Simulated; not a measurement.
# InAs (F-43m): vibrational entropy S against temperature, fitted and tested on a withheld row

The database entry behind the starting cell differs from later determinations by our own check (about 0.4 % short), so it need not match the best structure at ambient conditions.

System: InAs (F-43m), 1 In and 1 As in the cell. Cell as run: a = 4.304, b = 4.304, c = 4.304 Å, angles 60.0, 60.0, 60.0°, 2 atoms. From the study “InAs (F-43m): phonons and vibrational spectra”.

Method: DFT PBEsol, scalar-relativistic, plane waves, PAW; PAW set soft_1. Settings shared by all rows: cutoff 420 eV, 12×12×12 k-mesh, 4×4×4 q-mesh, Methfessel-Paxton occupations, smearing width 0.2 eV, PAW set soft 1. The program's warnings: phonon interpolation lacks dipole term, phonon interpolation lacks quadrupole term and unresolved pair at count. These are harmonic frequencies at zero temperature: anharmonic shifts, linewidths and thermal expansion are left out.

Harmonic thermodynamic functions per atom, from the density of states. Interpolated from a 4×4×4 q mesh.

The table, with one value held back:

```tsv
temperature (K)	vibrational entropy S (J/mol-atom/K)
0	0.00
50	6.68
100	15.97
200	30.02
300	39.43
400	46.35
500	?
600	56.28
700	60.08
800	63.38
900	66.31
1000	68.92
```

Q: Choose a law, fit it, and give the withheld vibrational entropy S (temperature = 500 K).

**Law.** At high temperature the harmonic entropy is S = 3R [ln(T/θ₀) + 1] + b/T², with kθ₀ the geometric mean of ħω, so S − 3R ln T is a straight line in 1/T² (3R = 24.943 J/(mol K), T in K). Only rows from 300 K up are used. In symbols, S − 3R ln T = c0 + c1 (10⁴/T²), with vibrational entropy S in J/mol-atom/K.

**Fit.** Least squares on 7 rows: the means are 0.0371096 for 10⁴/T² and -103.236 for S − 3R ln T; the sums about the means are Sxx = 0.00829651 and Sxy = 0.0443951. So c1 = Sxy/Sxx = 5.3511 and c0 = -103.236 − c1 × 0.0371096 = -103.434.

```tsv
temperature (K)	10⁴/T²	S − 3R ln T	computed	fit	computed − fit
300	0.11111	-102.8417	39.43	39.432	-0.002
400	0.0625	-103.0975	46.35	46.348	0.002
600	0.027778	-103.2812	56.28	56.276	0.004
700	0.020408	-103.3262	60.08	60.081	-0.001
800	0.015625	-103.3569	63.38	63.387	-0.007
900	0.012346	-103.3649	66.31	66.307	0.003
1000	0.01	-103.3829	68.92	68.922	-0.002
```

The intercept is 3R (1 − ln θ₀), so θ₀ = exp(1 − c0/3R) = 172 K, or 119 cm⁻¹.

**Prediction.** At temperature = 500 K, 10⁴/T² = 0.04, the fit gives S − 3R ln T = -103.2200, so the law predicts 51.793 J/mol-atom/K. The computed value is 51.79 J/mol-atom/K, within one unit of its last digit of the prediction. The row lies between fitted rows, so this is an interpolation.

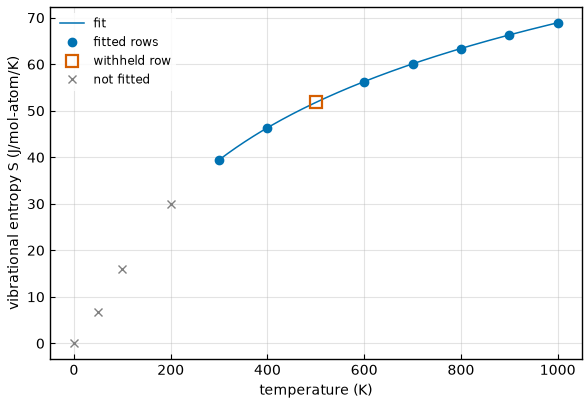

The rows, the fitted law and the withheld row.

Measured cost: 3.9 min on 4 threads of Intel Xeon 6975P-C (Granite Rapids), shared host (DFPT phonons, PBEsol, InAs, 2 atoms, k-mesh 12×12×12, cutoff 420 eV, q-mesh 4×4×4).

[Logs are printed without paths, hosts, clocks, repeated set-up lines and the standing remarks that a program may print on its own settings, such as how far it seeks lower states.]

[Hosts, paths, dates, database ids (printed as entryN), source tags and the programs' standing remarks are cut or masked in the printed files.]
